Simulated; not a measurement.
**Single-point calculation of Li₂H₂S₂ (charge +1)**

- system: Li₂H₂S₂ ((LiSH)2 ring), charge +1, multiplicity 2
- method: UKS PBE0-D4/def2-TZVP

The geometry comes from this level: PBE-D4/def2-TZVP.

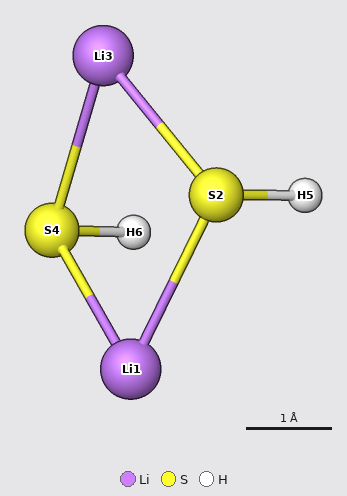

The input geometry (ball-and-stick view, seen at a tilt; atoms are numbered from 1 in the order of the input). Sticks mark near contacts. Bond lengths as drawn: H–S 1.36 Å and Li–S 2.40 Å.

**The input**
```yaml
crystal:
  periodic: [false, false, false]
  atoms:
    - {symbol: Li, position_ang: [0.906076, -1.397985, -1.069926]}
    - {symbol: S, position_ang: [1.335509, 0.175868, 0.687550]}
    - {symbol: Li, position_ang: [-0.791749, 0.353320, 1.779992]}
    - {symbol: S, position_ang: [-1.270525, -0.769658, -0.283947]}
    - {symbol: H, position_ang: [1.270160, 1.312597, -0.049914]}
    - {symbol: H, position_ang: [-1.449463, 0.325858, -1.063755]}
basis:
  gaussian: {orbitals: def2-TZVP, initial_orbitals: start.molden}
total_charge: 1
magnetization: {spin_polarized: true, initial_magnetization: 1}
hamiltonian: {xc: pbe0, dispersion: d4}
scf: {omitted_lower_state_checks: [starts]}
output: {orbitals: {seedname: orbitals}}
```

Machine: 4 threads of Arm Neoverse V2, 23 GiB of memory available, shared host.

Command:
```bash
dft run in.yaml --threads 4 --pin off --events-out ev --progress --plain --max-ram 3916MiB
```

**Log**
```
Functional definition: PBE0
  name "PBE0"
  cite "Adamo & Barone, J. Chem. Phys. 110, 6158 (1999) doi:10.1063/1.478522"
  cite "Perdew, Burke & Ernzerhof, Phys. Rev. Lett. 77, 3865 (1996) doi:10.1103/PhysRevLett.77.3865"
  parent pbe
  parameter a = 0.25
  parameter kappa = 0.804
  parameter beta = 0.06672455060314922
  exchange = (1 - a)*pbe_x(kappa = kappa, mu = beta*pi^2/3) + a*exact_x
  correlation = pbe_c(beta = beta)
these checks for a lower state are left out or cut short: starts
888 factors; their error is unknown
mean field evaluation 1: about -22101.1071 eV, gradient 7.9e0 eV
mean field evaluation 2: about -22101.1728 eV, gradient 9.4e-2 eV
mean field evaluation 4: about -22101.2185 eV, gradient 2.0e-4 eV
mean field evaluation 8: about -22101.2185 eV, gradient 1.3e-5 eV
mean field -22101.21846099 eV, -812.2047976973 hartree, gradient 1.3e-5 eV, S^2 0.757093; 0 other end points of the search recorded, 0 dependent functions left out
reference -22101.21849607 eV, -812.2047989865 hartree; 20, 19 occupied and 94, 95 virtual orbitals, 888 factors
Total energy: -22101.31795099 eV, -812.2084538876 hartree
Checks for a lower state left out: starts
```

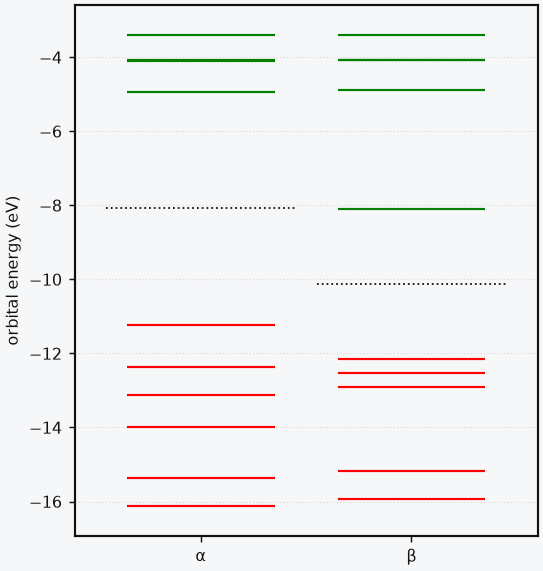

Orbital energies near the frontier for α and β spins; the dotted line parts filled from empty levels, and levels within 0.02 eV of each other stand side by side. α: highest filled −11.22 eV, lowest empty −4.93 eV, 6.29 eV apart; β: highest filled −12.15 eV, lowest empty −8.11 eV, 4.04 eV apart.

**Results in brief**

- outcome: converged
- total energy: −22101.3180 eV
- mean-field energy: −22101.2185 eV
- dispersion energy: −0.0995 eV
- ⟨S²⟩: 0.757
- SCF solution under orbital rotations: stable
- HOMO (either spin): −11.22 eV
- LUMO (either spin): −8.11 eV
- wall time: 1.5 s (CPU time 5.3 s)
- peak memory: 0.26 GiB
